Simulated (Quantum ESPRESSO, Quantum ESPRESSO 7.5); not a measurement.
## Work function and surface energy of Ir(100) against thickness

How thick must a slab of Ir(100) be?

Main program and level: Quantum ESPRESSO 7.5; plane-wave DFT, PBE, GBRV ultrasoft pseudopotentials.

**Measured values to reproduce.**

For Ir (clean (100) face, which reconstructs), “Anisotropic work function of elemental crystals” (2019, arxiv:1902.07811) quotes earlier work: work function (clean (100) face, which reconstructs) 5.96 eV.

## Step 1: Starting point

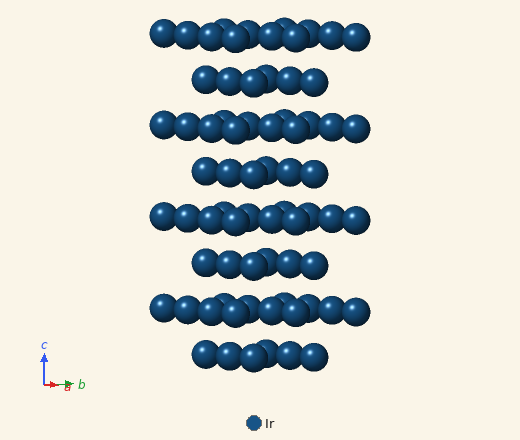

The starting structure, seen from the side, with the c axis up (iridium blue). 3×2×1 cells are drawn. Some periodic images of atoms are drawn too.

The cell holds 8 atoms: 8 Ir. Its edges and angles: a = 2.715 Å, b = 2.715 Å, c = 28.440 Å, α = 90.0°, β = 90.0°, γ = 90.0°. It derives from Ir. Vacuum lies along c.

Structure file:

```xyz
8
Lattice="2.7153 0.0000 0.0000 0.0000 2.7153 0.0000 0.0000 0.0000 28.4400" Properties=species:S:1:pos:R:3
Ir    1.3576    1.3576    7.5000
Ir    0.0000    0.0000    9.4200
Ir    1.3576    1.3576   11.3400
Ir    0.0000    0.0000   13.2600
Ir    1.3576    1.3576   15.1800
Ir    0.0000    0.0000   17.1000
Ir    1.3576    1.3576   19.0200
Ir    0.0000    0.0000   20.9400
```

## Step 2: The script

ASE writes the inputs, starts pw.x and reads the results. Under ESM bc1 the zero of energy of a symmetric slab is the vacuum, so the work function is minus the Fermi level.

run.py reads:

```python
import json
import numpy as np
from ase.build import fcc100
from ase.calculators.espresso import Espresso, EspressoProfile

profile = EspressoProfile(command='mpirun -n 4 pw.x -nk 4', pseudo_dir='../pseudo')
pseudopotentials = {'Ir': 'ir_pbe_v1.2.uspp.F.UPF'}
system = {'ecutwfc': 40, 'ecutrho': 200, 'occupations': 'smearing', 'smearing': 'mv', 'degauss': 0.02}


def calculator(name, kpts, **extra):
    data = dict(control=dict(tprnfor=True, verbosity='high', disk_io='none'),
                system=system | extra,
                electrons=dict(conv_thr=1e-07, mixing_beta=0.4, mixing_mode='local-TF',
                               electron_maxstep=100))
    return Espresso(profile=profile, directory=name, pseudopotentials=pseudopotentials, kpts=kpts, input_data=data)


def centre(atoms):
    z = atoms.positions[:, 2]
    atoms.positions[:, 2] -= (z.max() + z.min()) / 2  # ESM wants the slab about z = 0
    return atoms


rows = []
for n in [3, 4, 5, 6, 7, 8]:
    slab = centre(fcc100('Ir', size=(1, 1, n), a=3.84, vacuum=7.5, periodic=True))
    slab.set_initial_magnetic_moments([0.0] * n)
    slab.calc = calculator(f'n{n}', (12, 12, 1), assume_isolated='esm', esm_bc='bc1')
    energy = slab.get_potential_energy()
    work = -slab.calc.get_fermi_level()
    force = slab.get_forces()[-1, 2]
    rows.append([n, energy, work, force])
    print(f'{n} layers: E = {energy:.5f} eV, work function {work:.3f} eV, force on the top atom {force:+.3f} eV/A')

n, energy = np.array(rows)[:, :2].T
slope, offset = np.polyfit(n[1:], energy[1:], 1)
area = np.linalg.norm(np.cross(*slab.cell[:2]))
gamma = offset / (2 * area) * 16.0218
print(f'bulk energy from the slope {slope:.5f} eV an atom; unrelaxed surface energy {gamma:.3f} J/m^2')
json.dump(dict(rows=rows, slope=slope, gamma=gamma), open('result.json', 'w'))
```

Command:

```bash
$ OMP_NUM_THREADS=1 python run.py
```

Log:

```text
3 layers: E = -7416.99002 eV, work function 5.434 eV, force on the top atom -0.770 eV/A
4 layers: E = -9890.18719 eV, work function 5.526 eV, force on the top atom -0.559 eV/A
5 layers: E = -12363.45383 eV, work function 5.552 eV, force on the top atom -0.745 eV/A
6 layers: E = -14836.70104 eV, work function 5.563 eV, force on the top atom -0.708 eV/A
7 layers: E = -17309.92043 eV, work function 5.539 eV, force on the top atom -0.653 eV/A
8 layers: E = -19783.15294 eV, work function 5.538 eV, force on the top atom -0.694 eV/A
bulk energy from the slope -2473.23981 eV an atom; unrelaxed surface energy 2.994 J/m^2
```

Elapsed: 9.9 min, on 4 MPI ranks of Arm Neoverse V2, shared host; peak memory 0.92 GiB.

The input that ASE wrote for the first run, and its log:

```
&CONTROL
   verbosity        = 'high'
   tprnfor          = .true.
   disk_io          = 'none'
   pseudo_dir       = '../pseudo'
/
&SYSTEM
   ecutwfc          = 40
   ecutrho          = 200
   occupations      = 'smearing'
   degauss          = 0.02
   smearing         = 'mv'
   assume_isolated  = 'esm'
   esm_bc           = 'bc1'
   ntyp             = 1
   nat              = 3
   ibrav            = 0
/
&ELECTRONS
   electron_maxstep = 100
   conv_thr         = 1e-07
   mixing_mode      = 'local-TF'
   mixing_beta      = 0.4
/
&IONS
/
&CELL
/
&FCP
/
&RISM
/
ATOMIC_SPECIES
Ir 192.217 ir_pbe_v1.2.uspp.F.UPF

K_POINTS automatic
12 12 1  0 0 0

CELL_PARAMETERS angstrom
2.71529003975634 0.00000000000000 0.00000000000000
0.00000000000000 2.71529003975634 0.00000000000000
0.00000000000000 0.00000000000000 18.84000000000000

ATOMIC_POSITIONS angstrom
Ir 0.0000000000 0.0000000000 -1.9200000000  
Ir 1.3576450199 1.3576450199 -0.0000000000  
Ir 0.0000000000 0.0000000000 1.9200000000
```

```text
Program PWSCF v.7.5 starts
[citation notice left out]

     Parallel version (MPI & OpenMP), running on       4 processor cores
     Number of MPI processes:                 4
     Threads/MPI process:                     1

     MPI processes distributed on     1 nodes
[... 1 line left out ...]

Warning: card &CELL ignored
Warning: card &FCP ignored
Warning: card &RISM ignored

     Current dimensions of program PWSCF are:
     Max number of different atomic species (ntypx) = 10
     Max number of k-points (npk) =  40000
     Max angular momentum in pseudopotentials (lmaxx) =  4
     Message from routine setup:
     using ibrav=0 with symmetry is DISCOURAGED, use correct ibrav instead

     K-points division:     npool     =       4
     Subspace diagonalization in iterative solution of the eigenvalue problem:
     a serial algorithm will be used

     G-vector sticks info
     --------------------
     sticks:   dense  smooth     PW     G-vecs:    dense   smooth      PW
     Sum         421     341    109                44949    32099    5893

     Using Slab Decomposition

     bravais-lattice index     =            0
     lattice parameter (alat)  =       5.1312  a.u.
     unit-cell volume          =     937.3676 (a.u.)^3
     number of atoms/cell      =            3
     number of atomic types    =            1
     number of electrons       =        45.00
     number of Kohn-Sham states=           28
     kinetic-energy cutoff     =      40.0000  Ry
     charge density cutoff     =     200.0000  Ry
     scf convergence threshold =      1.0E-07
     mixing beta               =       0.4000
     number of iterations used =            8  local-TF  mixing
     Exchange-correlation= SLA  PW   PBE  PBE
                           (   1   4   3   4   0   0   0)

     Effective Screening Medium Method
     =================================
     Boundary Conditions: Vacuum-Slab-Vacuum
     total charge in unit cell        =   0.0000
     grid points for fit at edges     =        4

[... 10 lines left out ...]
     PseudoPot. # 1 for Ir read from file:
     ../pseudo/ir_pbe_v1.2.uspp.F.UPF
     Pseudo is Ultrasoft + core correction, Zval = 15.0
     Generated by new atomic code, or converted to UPF format
     Using radial grid of  983 points,  7 beta functions with:
                l(1) =   0
                l(2) =   0
                l(3) =   1
                l(4) =   1
                l(5) =   1
                l(6) =   2
                l(7) =   2
     Q(r) pseudized with  8 coefficients,  rinner =    1.400   1.400   1.400
                                                       1.400   1.400

     atomic species   valence    mass     pseudopotential
     Ir               15.00   192.21700     Ir( 1.00)

     16 Sym. Ops., with inversion, found

                                    s                        frac. trans.

      isym =  1     identity

[... 624 lines left out ...]
    -8.2826  -7.7512  -6.8917  -6.1531  -6.1531  -6.0271  -5.9115  -4.7845
    -4.3656  -4.3656  -4.3268  -3.7753

     occupation numbers
     1.0000   1.0000   1.0000   1.0000   1.0000   1.0000   1.0000   1.0000
     1.0000   1.0000   1.0000   1.0000   1.0000   1.0000   1.0000   1.0000
     1.0000   1.0000   1.0000   1.0063   1.0063   1.0271   1.0640   0.0000
     0.0000   0.0000   0.0000   0.0000

[... 270 lines left out ...]

     the Fermi energy is    -5.4342 ev

!    total energy              =    -545.13875945 Ry
     estimated scf accuracy    <       0.00000005 Ry
     smearing contrib. (-TS)   =       0.00024267 Ry
     internal energy E=F+TS    =    -545.13900212 Ry

     The total energy is F=E-TS. E is the sum of the following terms:
     one-electron contribution =    3382.53436383 Ry
     hartree contribution      =   -1697.88287119 Ry
     xc contribution           =    -150.90026634 Ry
     ewald contribution        =   -2078.89022842 Ry

     convergence has been achieved in  24 iterations

     negative rho (up, down):  9.466E-01 0.000E+00

     Forces acting on atoms (cartesian axes, Ry/au):

     atom    1 type  1   force =     0.00000000    0.00000000    0.02994354
     atom    2 type  1   force =     0.00000000    0.00000000    0.00000000
     atom    3 type  1   force =     0.00000000    0.00000000   -0.02994354
     The non-local contrib.  to forces
     atom    1 type  1   force =     0.00000000    0.00000000   -0.06690477
     atom    2 type  1   force =     0.00000000    0.00000000    0.00000000
     atom    3 type  1   force =     0.00000000    0.00000000    0.06690477
     The ionic contribution  to forces
     atom    1 type  1   force =     0.00000000    0.00000000 -210.60901268
     atom    2 type  1   force =    -0.00000000   -0.00000000   -0.00000000
     atom    3 type  1   force =     0.00000000    0.00000000  210.60901268
     The local contribution  to forces
     atom    1 type  1   force =     0.00000000   -0.00000000  210.68634449
     atom    2 type  1   force =    -0.00000000   -0.00000000    0.00000379
     atom    3 type  1   force =    -0.00000000    0.00000000 -210.68633691
     The core correction contribution to forces
     atom    1 type  1   force =     0.00000000    0.00000000    0.02108650
     atom    2 type  1   force =     0.00000000    0.00000000    0.00000000
     atom    3 type  1   force =    -0.00000000    0.00000000   -0.02108650
     The Hubbard contrib.    to forces
     atom    1 type  1   force =     0.00000000    0.00000000    0.00000000
     atom    2 type  1   force =     0.00000000    0.00000000    0.00000000
     atom    3 type  1   force =     0.00000000    0.00000000    0.00000000
     The SCF correction term to forces
     atom    1 type  1   force =     0.00000000   -0.00000000   -0.00156623
     atom    2 type  1   force =    -0.00000000   -0.00000000   -0.00000002
     atom    3 type  1   force =     0.00000000   -0.00000000    0.00156619

     Total force =     0.042347     Total SCF correction =     0.002215
     Message from routine punch:
     Nothing written, as per user request (disk_io='none')

[... 1 line left out ...]

[... 1 line left out ...]

[... 1 line left out ...]

[... 3 lines left out ...]

[... 1 line left out ...]

[... 2 lines left out ...]

[... 1 line left out ...]

[... 1 line left out ...]

=------------------------------------------------------------------------------=
   JOB DONE.
=------------------------------------------------------------------------------=
```

Numbers from this step:

| Quantity | Value |
| --- | --- |
| surface energy | 2.994 J/m² |
| work function of the thickest slab | 5.538 eV |

Work function against layers:

| layers | work function (eV) |
| --- | --- |
| 3.00 | 5.43 |
| 4.00 | 5.53 |
| 5.00 | 5.55 |
| 6.00 | 5.56 |
| 7.00 | 5.54 |
| 8.00 | 5.54 |

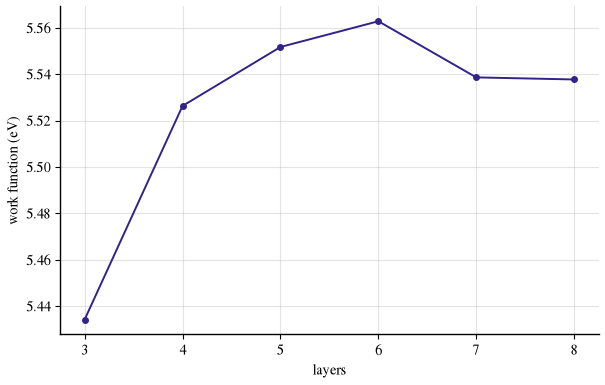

Work function, plotted against layers.

Force on the top atom along the normal against layers:

| layers | force on the top atom along the normal (eV/Å) |
| --- | --- |
| 3.00 | -0.770 |
| 4.00 | -0.559 |
| 5.00 | -0.745 |
| 6.00 | -0.708 |
| 7.00 | -0.653 |
| 8.00 | -0.694 |

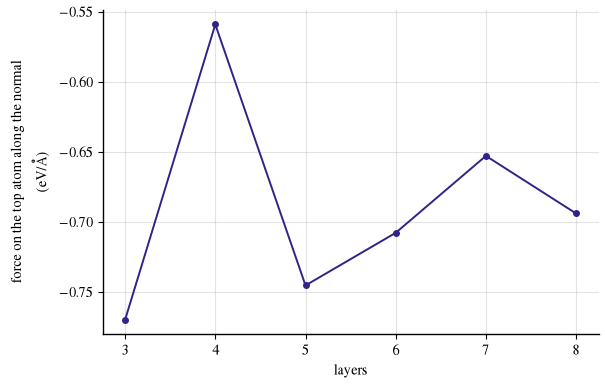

Force on the top atom along the normal, plotted against layers.

The energy less the bulk line's slope by layers:

| layers | energy less the bulk line's slope (meV) |
| --- | --- |
| 3.00 | 2729 |
| 4.00 | 2772 |
| 5.00 | 2745 |
| 6.00 | 2738 |
| 7.00 | 2758 |
| 8.00 | 2766 |

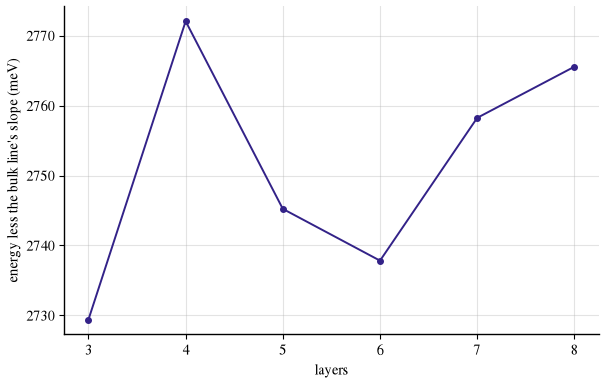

Energy less the bulk line's slope against layers.

## Step 3: The script: RPBE, GBRV ultrasoft

Level of this step: plane-wave DFT, RPBE, GBRV ultrasoft pseudopotentials made under PBE (Quantum ESPRESSO 7.5). input_dft overrides the functional of the files.

run.py is the input of step 2 with these lines changed:

```diff
@@ -7,3 +7,3 @@
 pseudopotentials = {'Ir': 'ir_pbe_v1.2.uspp.F.UPF'}
-system = {'ecutwfc': 40, 'ecutrho': 200, 'occupations': 'smearing', 'smearing': 'mv', 'degauss': 0.02}
+system = {'ecutwfc': 40, 'ecutrho': 200, 'input_dft': 'rpbe', 'occupations': 'smearing', 'smearing': 'mv', 'degauss': 0.02}
```

Command:

```bash
$ OMP_NUM_THREADS=1 python run.py
```

Log:

```text
3 layers: E = -7419.20314 eV, work function 5.276 eV, force on the top atom -0.583 eV/A
4 layers: E = -9893.05165 eV, work function 5.370 eV, force on the top atom -0.360 eV/A
5 layers: E = -12366.97061 eV, work function 5.395 eV, force on the top atom -0.558 eV/A
6 layers: E = -14840.86969 eV, work function 5.408 eV, force on the top atom -0.513 eV/A
7 layers: E = -17314.74113 eV, work function 5.382 eV, force on the top atom -0.467 eV/A
8 layers: E = -19788.62564 eV, work function 5.382 eV, force on the top atom -0.502 eV/A
bulk energy from the slope -2473.89185 eV an atom; unrelaxed surface energy 2.716 J/m^2
```

Elapsed: 12 min, on 4 MPI ranks; peak memory 0.92 GiB; 49 min of CPU time.

Read from the output:

| Quantity | Value |
| --- | --- |
| surface energy | 2.716 J/m² |
| work function of the thickest slab | 5.382 eV |

Work function against layers:

| layers | work function (eV) |
| --- | --- |
| 3.00 | 5.28 |
| 4.00 | 5.37 |
| 5.00 | 5.40 |
| 6.00 | 5.41 |
| 7.00 | 5.38 |
| 8.00 | 5.38 |

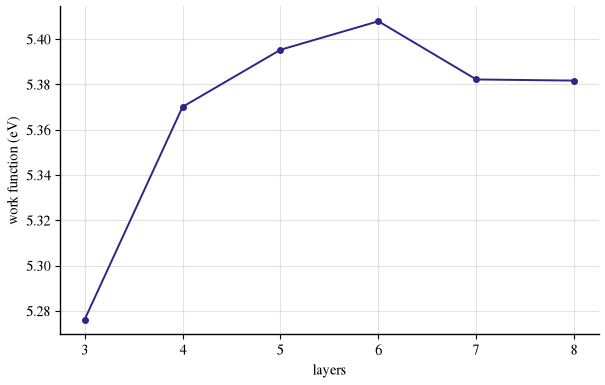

Work function against layers.

Table of force on the top atom along the normal by layers:

| layers | force on the top atom along the normal (eV/Å) |
| --- | --- |
| 3.00 | -0.583 |
| 4.00 | -0.360 |
| 5.00 | -0.558 |
| 6.00 | -0.513 |
| 7.00 | -0.467 |
| 8.00 | -0.502 |

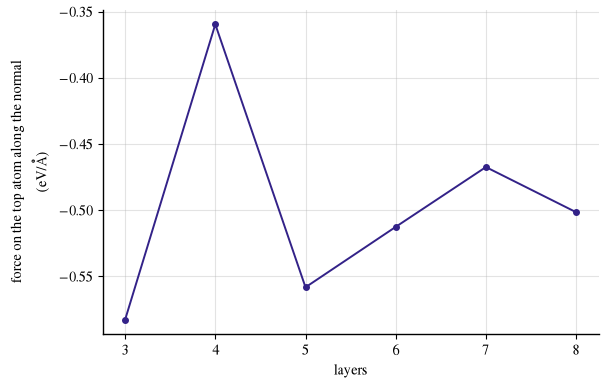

Force on the top atom along the normal, plotted against layers.

Energy less the bulk line's slope against layers:

| layers | energy less the bulk line's slope (meV) |
| --- | --- |
| 3.00 | 2472 |
| 4.00 | 2516 |
| 5.00 | 2489 |
| 6.00 | 2481 |
| 7.00 | 2502 |
| 8.00 | 2509 |

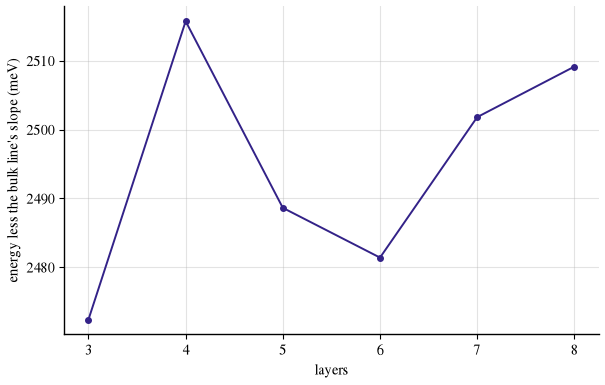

Energy less the bulk line's slope, plotted against layers.

## Step 4: By hand

γ = (E_N − N e_bulk)/(2A). The excess of the thickest slab is 2.766 eV and A = 7.373 Å²: 2.766/(2 × 7.373) × 16.02 = 3.00 J/m² (1 eV/Å² = 16.02 J/m²); the fit's intercept gives 2.99.

## Step 5: Results

```yaml
work_function_of_the_thickest_slab_pbe_gbrv_ultrasoft: 5.54 eV
unrelaxed_surface_energy_pbe_gbrv_ultrasoft: 2.99 J/m²
work_function_of_the_thickest_slab_rpbe_gbrv_ultrasoft_made_under_pbe: 5.38 eV
unrelaxed_surface_energy_rpbe_gbrv_ultrasoft_made_under_pbe: 2.72 J/m²
```

**Reading.** The thickest slab gives a work function of 5.54 eV and the series an unrelaxed surface energy of 2.99 J/m² (PBE, GBRV ultrasoft). The work function swings by 0.13 eV over 3 to 8 layers and by 0.00 eV over the last step; confined states crossing the Fermi level and the finite mesh both contribute. From 4 layers on it stays within 0.1 eV. The force on the top atom of the thickest slab points inwards (0.69 eV/Å). The slabs are cut from the bulk at the tabulated lattice constant and not relaxed; the surface energy comes from a straight line through the energies of all but the thinnest slab. Spin-orbit coupling is left out; depending on the atoms that carry the levels of interest, it can split and shift them by tenths of an eV to an eV or more.

Computed beside measured:

| quantity | measured | PBE, GBRV | RPBE, GBRV (made under PBE) |
| --- | --- | --- | --- |
| work function (clean (100) face, which reconstructs) (eV) | 5.96 | 5.54 (-0.42 eV) | 5.38 (-0.58 eV) |

Measured values from arxiv:1902.07811 (2019).

**Verdict.** The grades are ours: good and fair within 3 and 7 % for the work function. Other measurements of the same face can differ from the value quoted by 0.1 to 0.2 eV.

[Logs are printed without paths, hosts, clocks, repeated set-up lines and the standing remarks that a program may print on its own settings, such as how far it seeks lower states.]

[Hosts, paths, dates, database ids (printed as entryN), source tags and the programs' standing remarks are cut or masked in the printed files.]

[Maps of the electrostatic potential energy from the unnamed code leave out the sawtooth potential of an applied field or a dipole correction, so their vacuum need not be flat; planar profiles and work functions include it.]
